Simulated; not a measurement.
# CsHS: a trial structure relaxed, part 2 of 3

Aim: relax CsHS from this start, structure listed in a database for this formula (I4/m, No. 87), and see where it ends.

DFT PBEsol, scalar-relativistic, plane waves, PAW.

### 3 Coarse relaxation

File input.yaml:

```yaml
crystal:
  lattice:
    - [-4.154961405, 4.154961405, 4.58144418]
    - [4.154961405, -4.154961405, 4.58144418]
    - [4.154961405, 4.154961405, -4.58144418]
  atoms:
    - { symbol: Cs, position: [0.25, 0.75, 0.5] }
    - { symbol: Cs, position: [0.26720894, 0.26720894, 0.0] }
    - { symbol: Cs, position: [0.73279106, 0.73279106, 0.0] }
    - { symbol: Cs, position: [0.75, 0.25, 0.5] }
    - { symbol: H, position: [0.08607895, 0.24183836, 0.3279173] }
    - { symbol: H, position: [0.24183836, 0.91392105, 0.15575941] }
    - { symbol: H, position: [0.75816164, 0.08607895, 0.84424059] }
    - { symbol: H, position: [0.91392105, 0.75816164, 0.6720827] }
    - { symbol: S, position: [0.24180129, 0.7513229, 0.99312419] }
    - { symbol: S, position: [0.2486771, 0.24180129, 0.49047839] }
    - { symbol: S, position: [0.7513229, 0.75819871, 0.50952161] }
    - { symbol: S, position: [0.75819871, 0.2486771, 0.00687581] }
basis:
  ecutwfc: 420
kpoints:
  mp_grid: { grid: [4, 4, 4] }
hamiltonian:
  xc: pbesol
scf:
  occupations: { method: gaussian, width: 0.1 }
  lower_state_search: "off"
output:
  forces: true
  stress: true
  eigenvalues: true
relax:
  adjacent_minimum: "off"
  f_tol: 0.04
  max_steps: 70
  cell: { stress_tol: 0.4 }
```

Started as:

```sh
dft run input.yaml --threads 1 --pin off --max-ram 2560MiB --backend cpu --events-out ev --progress --plain --runs-dir out
```

The program printed:

```text
Warning: RAYON_NUM_THREADS=1 ignored (pool sized by the plan → 1); use --threads N
Engine: dft, aarch64-unknown-linux-gnu
Pseudopotentials: kind: paw
Pseudopotential: Cs, paw, valence charge 9, recommended cutoff 420 eV (normal), Cs.paw
Pseudopotential: H, paw, valence charge 1, recommended cutoff 420 eV (normal), H.paw
Pseudopotential: S, paw, valence charge 6, recommended cutoff 420 eV (normal), S.paw
Functional definition: PBEsol
  exchange = pbesol_x
  correlation = pbesol_c
Crystal: 12 atoms, lattice volume = 316.371 Å³
Basis set: ecut = 420 eV, 6211 PW (Γ), exchange–correlation on 100×100×100 points (8 copies of the dense FFT grid, shifted against one another)
Bands: 44, of which v1, the nominal top of the filled ones, is band 32 counted from 1 (31 counted from 0)
Symmetry: 8 space group operations
Space group: I4/m (ITA 87), of the structure as read, at distance tolerance 6.8e-5 Å
k-points: 14 of 64
Non-local potential: Cs, projectors of the file, l = 0: 3, l = 1: 2, l = 2: 2, l = 3: 2
Non-local potential: H, projectors of the file, l = 0: 2, l = 1: 1
Non-local potential: S, projectors of the file, l = 0: 2, l = 1: 2, l = 2: 2
PAW form: soft (Blöchl's): semilocal exchange-correlation on the pseudo side does not see the compensation charge
PAW frozen core: Cs, regenerated for the run's functional, and the local potential with it (the file was generated under x = pbe(κ = 0.804, μ = 0.2195149727645171), c = pbe(β = 0.06672455060314922))
PAW frozen core: S, regenerated for the run's functional, and the local potential with it (the file was generated under x = pbe(κ = 0.804, μ = 0.2195149727645171), c = pbe(β = 0.06672455060314922))
PAW one-centre angular grid: Cs, 194 points (default); XC on 64 Gauss nodes
PAW one-centre angular grid: H, 110 points (default); XC on 64 Gauss nodes
PAW one-centre angular grid: S, 110 points (default); XC on 64 Gauss nodes
Initial density: superposition of atomic densities (neutral atoms: chi_scale 0, normalization atom), corrected by the library's trained network
Initial wavefunctions: pseudopotential atomic-orbital guess
Functional: x = pbesol(κ = 0.804, μ = 0.12345679012345678), c = pbesol(β = 0.046)
SCF iter   1: F=—  HF=-25955.061400 eV  |F-HF|=—  |Δ(HF+E_count)|=         —  Δρ=3.91e-3  dr2=6.53e-2  ethr=1.77e-3  ⟨swp⟩=13.2  Hψ=3910  notcnv=0
preconditioner: auto → Resta (q_TF=auto, 2.090 Å⁻¹)  ε∞=3.1  [insulator: Δε(μ)=3.327 eV  Ē_g=10.725 eV  σ=0.100 eV  W_gap=1.00  n_scr=50 (ndim 8)  ℏωp=15.6 eV  f_vac=0.000  D(μ)=0.00/eV (n_scr^D=0)  ε∞_Penn≈3.1]
SCF iter   2: F=—  HF=-25955.048201 eV  |F-HF|=—  |Δ(HF+E_count)|=   1.32e-2  Δρ=1.82e-3  dr2=1.28e-2  ethr=1.02e-4  ⟨swp⟩=2.1  Hψ=873  notcnv=0  defer=2
SCF iter   3: F=—  HF=-25955.046924 eV  |F-HF|=—  |Δ(HF+E_count)|=   1.28e-3  Δρ=3.71e-4  dr2=3.81e-4  ethr=2.00e-5  ⟨swp⟩=2.0  Hψ=719  notcnv=0  defer=2
SCF iter   4: F=—  HF=-25955.047124 eV  |F-HF|=—  |Δ(HF+E_count)|=   2.01e-4  Δρ=1.20e-4  dr2=1.05e-4  ethr=5.95e-7  ⟨swp⟩=2.0  Hψ=946  notcnv=0  defer=2
SCF iter   5: F=—  HF=-25955.047109 eV  |F-HF|=—  |Δ(HF+E_count)|=   1.52e-5  Δρ=3.21e-5  dr2=4.37e-6  ethr=1.63e-7  ⟨swp⟩=2.0  Hψ=719  notcnv=0  defer=2
SCF iter   6: F=—  HF=-25955.047075 eV  |F-HF|=—  |Δ(HF+E_count)|=   3.42e-5  Δρ=7.61e-6  dr2=2.62e-7  ethr=6.83e-9  ⟨swp⟩=2.0  Hψ=974  notcnv=0  defer=5
SCF iter   7: F=-25955.047075 eV  HF=-25955.047075 eV  |F-HF|=6.28e-9  |Δ(HF+E_count)|=   6.72e-8  Δρ=1.48e-6  dr2=9.64e-9  ethr=1.56e-10  ⟨swp⟩=13.7  Hψ=3220  notcnv=0
SCF 1 converged in 7 iterations: F = -25955.047075 eV  dr2 = 9.64e-9
relax step   1: F+E_penalty+E_count = -25955.04707494 eV  Δ(F+E_penalty+E_count) = +0.000e0 eV  max|allowed force component| = 4.815e-1 eV/Å  Δτ_max = 0.0000 Å  P = -0.543 GPa  Ω = 316.371 Å³  (7 SCF iters, dr2 threshold 1.00e-7 eV, accepted)
Crystal: 12 atoms, lattice volume = 301.753 Å³
Basis set: ecut = 420 eV, 5907 PW (Γ), exchange–correlation on 100×100×100 points (8 copies of the dense FFT grid, shifted against one another)
Initial density: handed on by an earlier stage of this run
Initial wavefunctions: those handed on with the density
iter 1 solved again at ethr=1.22e-4 eV; its pass at ethr=3.10e-3 eV (dr2=7.79e-2 eV) is discarded
SCF iter   1: F=—  HF=-25955.155816 eV  |F-HF|=—  |Δ(HF+E_count)|=         —  Δρ=5.54e-3  dr2=7.74e-2  ethr=1.22e-4  ⟨swp⟩=1.8  Hψ=3626  notcnv=0
preconditioner: auto → Resta (q_TF=auto, 2.107 Å⁻¹)  ε∞=3.2  [insulator: Δε(μ)=3.343 eV  Ē_g=10.788 eV  σ=0.100 eV  W_gap=1.00  n_scr=50 (ndim 8)  ℏωp=16.0 eV  f_vac=0.000  D(μ)=0.00/eV (n_scr^D=0)  ε∞_Penn≈3.2]
SCF iter   2: F=—  HF=-25955.139827 eV  |F-HF|=—  |Δ(HF+E_count)|=   1.60e-2  Δρ=2.65e-3  dr2=1.24e-2  ethr=1.21e-4  ⟨swp⟩=2.6  Hψ=948  notcnv=0
SCF iter   3: F=—  HF=-25955.138248 eV  |F-HF|=—  |Δ(HF+E_count)|=   1.58e-3  Δρ=5.03e-4  dr2=4.82e-4  ethr=1.93e-5  ⟨swp⟩=2.1  Hψ=896  notcnv=0
SCF iter   4: F=—  HF=-25955.138277 eV  |F-HF|=—  |Δ(HF+E_count)|=   2.88e-5  Δρ=7.64e-5  dr2=3.03e-5  ethr=7.54e-7  ⟨swp⟩=2.1  Hψ=922  notcnv=0
SCF iter   5: F=—  HF=-25955.138291 eV  |F-HF|=—  |Δ(HF+E_count)|=   1.37e-5  Δρ=3.09e-5  dr2=4.89e-6  ethr=4.73e-8  ⟨swp⟩=2.0  Hψ=1008  notcnv=0
SCF iter   6: F=-25955.138292 eV  HF=-25955.138292 eV  |F-HF|=1.91e-7  |Δ(HF+E_count)|=   1.54e-6  Δρ=6.27e-6  dr2=1.38e-7  ethr=1.87e-9  ⟨swp⟩=10.9  Hψ=3175  notcnv=0
SCF 2 converged in 6 iterations: F = -25955.138292 eV  dr2 = 1.38e-7
relax step   2: F+E_penalty+E_count = -25955.13829234 eV  Δ(F+E_penalty+E_count) = -9.122e-2 eV  max|allowed force component| = 3.533e-1 eV/Å  Δτ_max = 0.0874 Å  P = -0.073 GPa  Ω = 301.753 Å³  energy of the carried Pulay correction = +2.345e-3 eV  (6 SCF iters, dr2 threshold 1.20e-6 eV, accepted)
Crystal: 12 atoms, lattice volume = 292.597 Å³
Basis set: ecut = 420 eV, 5691 PW (Γ), exchange–correlation on 100×100×100 points (8 copies of the dense FFT grid, shifted against one another)
iter 1 solved again at ethr=1.27e-5 eV; its pass at ethr=3.10e-3 eV (dr2=8.15e-3 eV) is discarded
SCF iter   1: F=—  HF=-25955.164425 eV  |F-HF|=—  |Δ(HF+E_count)|=         —  Δρ=1.63e-3  dr2=8.43e-3  ethr=1.27e-5  ⟨swp⟩=2.1  Hψ=3645  notcnv=0
preconditioner: auto → Resta (q_TF=auto, 2.118 Å⁻¹)  ε∞=3.3  [insulator: Δε(μ)=3.289 eV  Ē_g=10.809 eV  σ=0.100 eV  W_gap=1.00  n_scr=50 (ndim 8)  ℏωp=16.2 eV  f_vac=0.000  D(μ)=0.00/eV (n_scr^D=0)  ε∞_Penn≈3.3]
SCF iter   2: F=—  HF=-25955.162569 eV  |F-HF|=—  |Δ(HF+E_count)|=   1.86e-3  Δρ=7.70e-4  dr2=1.45e-3  ethr=1.27e-5  ⟨swp⟩=2.0  Hψ=771  notcnv=0
SCF iter   3: F=—  HF=-25955.162384 eV  |F-HF|=—  |Δ(HF+E_count)|=   1.84e-4  Δρ=1.74e-4  dr2=1.04e-4  ethr=2.27e-6  ⟨swp⟩=2.6  Hψ=965  notcnv=0
SCF iter   4: F=—  HF=-25955.162335 eV  |F-HF|=—  |Δ(HF+E_count)|=   4.98e-5  Δρ=3.36e-5  dr2=6.83e-6  ethr=1.62e-7  ⟨swp⟩=2.9  Hψ=1057  notcnv=0
SCF iter   5: F=-25955.162337 eV  HF=-25955.162336 eV  |F-HF|=2.16e-7  |Δ(HF+E_count)|=   1.75e-6  Δρ=9.40e-6  dr2=3.94e-7  ethr=1.87e-9  ⟨swp⟩=10.9  Hψ=3161  notcnv=0
SCF 3 converged in 5 iterations: F = -25955.162337 eV  dr2 = 3.94e-7
relax step   3: F+E_penalty+E_count = -25955.16233662 eV  Δ(F+E_penalty+E_count) = -2.404e-2 eV  max|allowed force component| = 7.675e-2 eV/Å  Δτ_max = 0.0264 Å  P = +0.019 GPa  Ω = 292.597 Å³  energy of the carried Pulay correction = +3.871e-3 eV  (5 SCF iters, dr2 threshold 1.20e-6 eV, accepted)
Crystal: 12 atoms, lattice volume = 293.175 Å³
Basis set: ecut = 420 eV, 5723 PW (Γ), exchange–correlation on 100×100×100 points (8 copies of the dense FFT grid, shifted against one another)
iter 1 solved again at ethr=1.10e-5 eV; its pass at ethr=3.10e-3 eV (dr2=7.06e-3 eV) is discarded
SCF iter   1: F=—  HF=-25955.165870 eV  |F-HF|=—  |Δ(HF+E_count)|=         —  Δρ=2.09e-3  dr2=5.81e-3  ethr=1.10e-5  ⟨swp⟩=2.5  Hψ=3122  notcnv=0
preconditioner: auto → Resta (q_TF=auto, 2.117 Å⁻¹)  ε∞=3.2  [insulator: Δε(μ)=3.345 eV  Ē_g=10.820 eV  σ=0.100 eV  W_gap=1.00  n_scr=50 (ndim 8)  ℏωp=16.2 eV  f_vac=0.000  D(μ)=0.00/eV (n_scr^D=0)  ε∞_Penn≈3.2]
SCF iter   2: F=—  HF=-25955.164957 eV  |F-HF|=—  |Δ(HF+E_count)|=   9.14e-4  Δρ=1.02e-3  dr2=1.41e-3  ethr=9.07e-6  ⟨swp⟩=1.3  Hψ=620  notcnv=0
SCF iter   3: F=—  HF=-25955.164725 eV  |F-HF|=—  |Δ(HF+E_count)|=   2.32e-4  Δρ=1.20e-4  dr2=4.45e-5  ethr=2.20e-6  ⟨swp⟩=2.6  Hψ=1057  notcnv=0
SCF iter   4: F=—  HF=-25955.164641 eV  |F-HF|=—  |Δ(HF+E_count)|=   8.41e-5  Δρ=2.93e-5  dr2=3.91e-6  ethr=6.95e-8  ⟨swp⟩=2.0  Hψ=784  notcnv=0
SCF iter   5: F=-25955.164641 eV  HF=-25955.164641 eV  |F-HF|=7.17e-9  |Δ(HF+E_count)|=   7.67e-7  Δρ=8.18e-6  dr2=2.14e-7  ethr=5.75e-10  ⟨swp⟩=10.1  Hψ=3181  notcnv=0
SCF 4 converged in 5 iterations: F = -25955.164641 eV  dr2 = 2.14e-7
relax step   4: F+E_penalty+E_count = -25955.16464129 eV  Δ(F+E_penalty+E_count) = -2.305e-3 eV  max|allowed force component| = 1.532e-2 eV/Å  Δτ_max = 0.0286 Å  P = +0.023 GPa  Ω = 293.175 Å³  energy of the carried Pulay correction = +3.773e-3 eV  (5 SCF iters, dr2 threshold 3.68e-7 eV, accepted)
Initial wavefunctions: pseudopotential atomic-orbital guess (no wavefunctions were taken with the density)
iter 1 solved again at ethr=8.03e-7 eV; its pass at ethr=3.10e-3 eV (dr2=5.14e-4 eV) is discarded
SCF iter   1: F=—  HF=-25955.161683 eV  |F-HF|=—  |Δ(HF+E_count)|=         —  Δρ=8.25e-5  dr2=2.47e-6  ethr=8.03e-7  ⟨swp⟩=3.4  Hψ=5658  notcnv=0
preconditioner: auto → Resta (q_TF=auto, 2.117 Å⁻¹)  ε∞=3.2  [insulator: Δε(μ)=3.344 eV  Ē_g=10.822 eV  σ=0.100 eV  W_gap=1.00  n_scr=50 (ndim 8)  ℏωp=16.2 eV  f_vac=0.000  D(μ)=0.00/eV (n_scr^D=0)  ε∞_Penn≈3.2]
SCF iter   2: F=—  HF=-25955.161614 eV  |F-HF|=—  |Δ(HF+E_count)|=   6.97e-5  Δρ=4.23e-5  dr2=5.97e-7  ethr=3.85e-9  ⟨swp⟩=2.1  Hψ=831  notcnv=0
SCF iter   3: F=—  HF=-25955.161616 eV  |F-HF|=—  |Δ(HF+E_count)|=   2.58e-6  Δρ=3.19e-6  dr2=1.72e-8  ethr=9.33e-10  ⟨swp⟩=2.0  Hψ=1022  notcnv=0
SCF iter   4: F=-25955.161616 eV  HF=-25955.161616 eV  |F-HF|=5.89e-10  |Δ(HF+E_count)|=   1.09e-8  Δρ=6.29e-7  dr2=2.24e-9  ethr=1.20e-11  ⟨swp⟩=10.0  Hψ=2671  notcnv=0
SCF 5 converged in 4 iterations: F = -25955.161616 eV  dr2 = 2.24e-9
relax step   5: F+E_penalty+E_count = -25955.16161623 eV  Δ(F+E_penalty+E_count) = +3.025e-3 eV  max|allowed force component| = 1.538e-2 eV/Å  Δτ_max = 0.0000 Å  P = +0.017 GPa  Ω = 293.175 Å³  stress off target by 3.57e-2 GPa  SCF on the basis re-selected at this cell (its energy is not comparable with the rows above)  (4 SCF iters)
basis re-selected at this cell: Δ(F+E_penalty+E_count) = +3.025e-3 eV, ΔP = -0.007 GPa vs the last step (what re-selecting the basis moved, of the pressure what is left beyond the Pulay correction that the steps carried, after the strain that the cell walked since its last selection, with what the two solves' SCF thresholds leave and, on support functions, any second-order correction that the steps lacked; it is no measure of the basis error at this ecutwfc). This SCF's stress stands 3.57e-2 GPa from its target on what of the cell is left free (relax.cell.stress_tol is 4.00e-1 GPa) and its largest allowed force component is 1.54e-2 eV/Å (relax.f_tol is 4.00e-2 eV/Å): within both
SCF converged after 4 iterations
Free energy (F): -25955.161616 eV
Harris-Foulkes:  -25955.161616 eV  (|F-HF|=5.89e-10)
Internal energy: -25955.161616 eV  (E = F + TS)
E sigma→0 (E₀):  -25955.161616 eV
Fermi energy:    5.758849 eV
--- Per-component energies (eV) ---
  E_band       = -207.015882
  E_kinetic    = 1051.959885
  E_local      = -1365.471363  (includes V_loc(G=0)·N_el)
  E_nonlocal   = 245.090573
  E_hartree    = 437.348522
  E_xc         = -1113.666500
  E_vxc        = -904.131268  (∫ρ·V_xc dr)
  E_paw        = -22272.638332  (= ΣΔE_a)
  E_vpaw       = -109.156453  (= ΣTr[D̂ρ^β])
  E_aug_tail   = -0.004442  (compensation charges beyond the density's cutoff)
  E_ewald      = -2938.604397
  E_core_change = 0.824437  (= ΣΔE_core)
  E_smearing   = -0.000000  (= −TS)
  E_closure    = 0.000000  (closes the sum)
  Σ components = -25955.161616   (vs F -25955.161616, Δ=0.00e0)
--- Forces (eV/Å), atoms counted from 1 ---
  atom   1  Cs     0.00000000     0.00000000     0.00000000
  atom   2  Cs    -0.00000000     0.00000000     0.00877100
  atom   3  Cs     0.00000000     0.00000000    -0.00877100
  atom   4  Cs     0.00000000     0.00000000     0.00000000
  atom   5  H     -0.00833007    -0.00696116     0.00000000
  atom   6  H      0.00696116    -0.00833007     0.00000000
  atom   7  H     -0.00696116     0.00833007     0.00000000
  atom   8  H      0.00833007     0.00696116    -0.00000000
  atom   9  S     -0.01276620     0.01538272    -0.00000000
  atom  10  S      0.01538272     0.01276620     0.00000000
  atom  11  S     -0.01538272    -0.01276620    -0.00000000
  atom  12  S      0.01276620    -0.01538272    -0.00000000
  max |Σ_I F_I| component: 1.73e-17 eV/Å
--- Stress (GPa, compression-positive) ---
        0.035684      -0.000000       0.000000
        0.000000       0.035684       0.000000
        0.000000       0.000000      -0.021569
  P = ⅓ Tr σ = 0.0166 GPa (0.166 kbar)
--- Band table (eV; the first three rows and the last of 14) ---
  k-point 0: bands = ["-16.4711", "-16.3406", "-16.3289", "-16.2792", "-7.5434", "-7.2315", "-7.2315", "-6.9337", "-3.8560", "-3.8560", "-3.8113", "-3.8113", "-3.6729", "-3.6434", "-3.1742", "-2.8657", "-2.8657", "-2.8552", "-2.6617", "-2.6617", "0.2998", "0.5172", "0.5172", "0.6612", "3.7669", "3.7669", "3.9528", "3.9528", "3.9583", "3.9635", "3.9997", "4.0868", "7.4309", "7.6414", "7.8844", "8.1880", "8.1880", "8.2123", "8.3601", "8.3810", "8.4181", "9.6328", "9.6328", "10.7322"]
  k-point 1: bands = ["-16.4430", "-16.3417", "-16.3300", "-16.3059", "-7.5577", "-7.2681", "-7.2572", "-6.9895", "-3.7050", "-3.6886", "-3.6860", "-3.5750", "-3.5657", "-3.4952", "-3.1206", "-3.0252", "-2.9213", "-2.9085", "-2.8365", "-2.8237", "0.1759", "0.3757", "0.4694", "0.6290", "3.5428", "3.5498", "3.6228", "3.7149", "3.7324", "3.7666", "3.9191", "3.9668", "8.0338", "8.0797", "8.5892", "8.6153", "8.6544", "8.9156", "8.9814", "8.9939", "9.1686", "9.8439", "10.3215", "10.7956"]
  k-point 2: bands = ["-16.3871", "-16.3605", "-16.3428", "-16.3311", "-7.5661", "-7.3207", "-7.2829", "-7.0278", "-3.4696", "-3.4284", "-3.3642", "-3.3434", "-3.3241", "-3.3134", "-3.2222", "-3.2145", "-3.1536", "-3.1278", "-3.0094", "-2.9806", "0.0368", "0.2501", "0.4289", "0.5526", "3.3474", "3.3659", "3.3696", "3.5049", "3.5329", "3.6046", "3.8401", "3.8500", "8.9144", "9.0656", "9.3972", "9.4033", "9.7035", "9.7181", "9.7736", "9.9917", "10.0596", "10.2140", "10.3611", "10.4328"]
  k-point 13: bands = ["-16.4266", "-16.3837", "-16.3569", "-16.2479", "-7.7101", "-7.4018", "-7.4018", "-6.8707", "-3.6064", "-3.6064", "-3.5078", "-3.5078", "-3.3265", "-3.1623", "-2.9942", "-2.9745", "-2.7710", "-2.7710", "-2.7136", "-2.7136", "-0.2491", "0.0440", "0.0440", "0.1563", "2.6918", "2.9737", "3.5658", "3.5658", "3.6174", "3.6197", "3.6270", "3.6270", "8.4156", "8.8466", "8.9618", "9.1026", "9.1026", "9.1317", "9.7186", "10.2235", "10.8231", "11.1391", "11.1503", "11.1503"]
--- Relaxed structure (4 steps of the walk, 4 accepted, 1 SCFs on fresh bases) ---
  F+E_penalty+E_count = -25955.16161623 eV   max|allowed force component| = 1.538e-2 eV/Å   (the final SCF, on the basis selected at the relaxed cell)
  cell:  # Å, volume = 293.1747 Å³
    - [-4.025767942645874, 4.025767942645874, 4.522400184531509]
    - [4.025767942645874, -4.025767942645874, 4.522400184531509]
    - [4.025767942645874, 4.025767942645874, -4.522400184531509]
  atoms:
    - { symbol: Cs, position: [0.24999999999999997, 0.75, 0.5] }
    - { symbol: Cs, position: [0.2727699936311222, 0.2727699936311222, -8.698052495191848e-20] }
    - { symbol: Cs, position: [0.7272300063688778, 0.7272300063688778, -8.69805249519185e-20] }
    - { symbol: Cs, position: [0.75, 0.24999999999999997, 0.5] }
    - { symbol: H, position: [0.07205081231242233, 0.23631662914413093, 0.30836744145655326] }
    - { symbol: H, position: [0.23631662914413087, 0.9279491876875776, 0.1642658168317086] }
    - { symbol: H, position: [0.7636833708558689, 0.07205081231242233, 0.8357341831682912] }
    - { symbol: H, position: [0.9279491876875776, 0.763683370855869, 0.6916325585434467] }
    - { symbol: S, position: [0.23476832111459028, 0.75655103352998, 0.9913193546445702] }
    - { symbol: S, position: [0.24344896647002015, 0.23476832111459034, 0.47821728758461035] }
    - { symbol: S, position: [0.7565510335299798, 0.7652316788854097, 0.5217827124153895] }
    - { symbol: S, position: [0.7652316788854097, 0.24344896647002, 0.008680645355429784] }
```

Wall time 86 s (1 thread of Arm Neoverse V1, shared host); peak memory 0.56 GiB.

Relaxation path:

```
step  E - E(step 1) (eV/cell)  largest force component (eV/Å)  pressure (GPa)  volume (Å³)
   1                   0.0000                          0.4815           -0.54       316.37
   2                  -0.0912                          0.3533           -0.07       301.75
   3                  -0.1153                          0.0768            0.02       292.60
   4                  -0.1176                          0.0153            0.02       293.17
   5                  -0.1145                          0.0154            0.02       293.17
```

Step 1 is the start. Step 5 repeats the geometry before it on a plane-wave basis chosen anew for that cell, so its energy need not be comparable with the rows above.

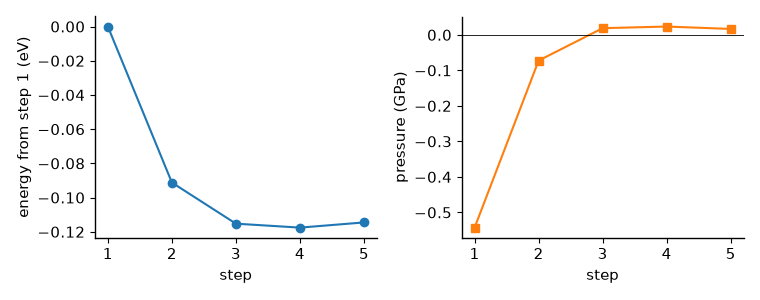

Energy and pressure along the relaxation.

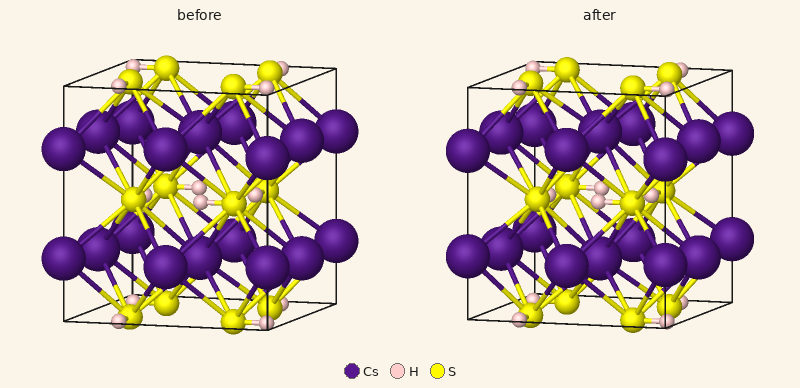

Before and after, at one scale.

Lengths and angles in the start's conventional setting:

|  | before | after | change |
| --- | --- | --- | --- |
| a (Å) | 8.310 | 8.052 | -3.1 % |
| b (Å) | 8.310 | 8.052 | -3.1 % |
| c (Å) | 9.163 | 9.045 | -1.3 % |
| volume (Å³/atom) | 26.36 | 24.43 | -7.3 % |
| shortest distance (Å) | 1.351 | 1.380 | +2.1 % |
| space group (0.01 Å) | I4/m | I4/m | same |

Forces and stress were held to the start's 8 operations: a distortion of lower symmetry was not tested.

(Part 2 of 3 ends here.)
